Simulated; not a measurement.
# Structure of Hg₂Br₂

Hg₂Br₂, tetragonal, space group I4/mmm (No. 139), a = 4.736 Å and c = 11.278 Å. This is the relaxed structure, by r²SCAN.

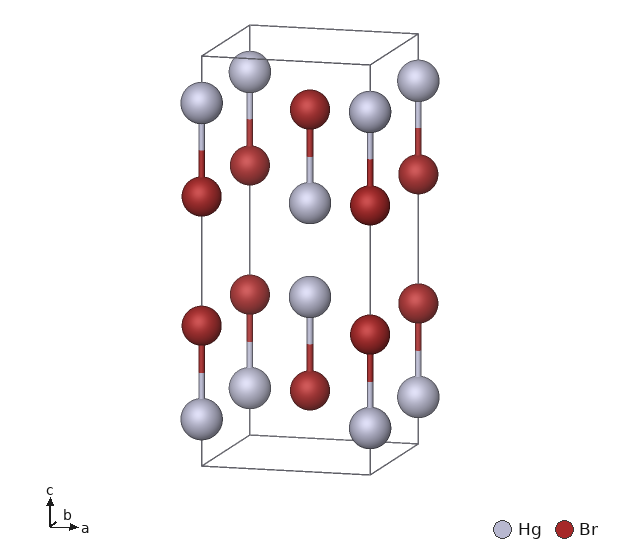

Thin lines mark the conventional cell.

Each Hg has one Br neighbour, 2.57 Å away. Each Br is bound to one Hg. The bonds drawn end within small groups of atoms, which aren't bound to one another.

With 4 formula units in a cell of 253.0 Å³ the density is 7.36 g/cm³.

Cost of the run (cell relaxation, r2SCAN, HgBr, 4 atoms, k-mesh 8×8×8, cutoff 500 eV): 2.1 min of wall time on 1 thread of Arm Neoverse V1, shared host.
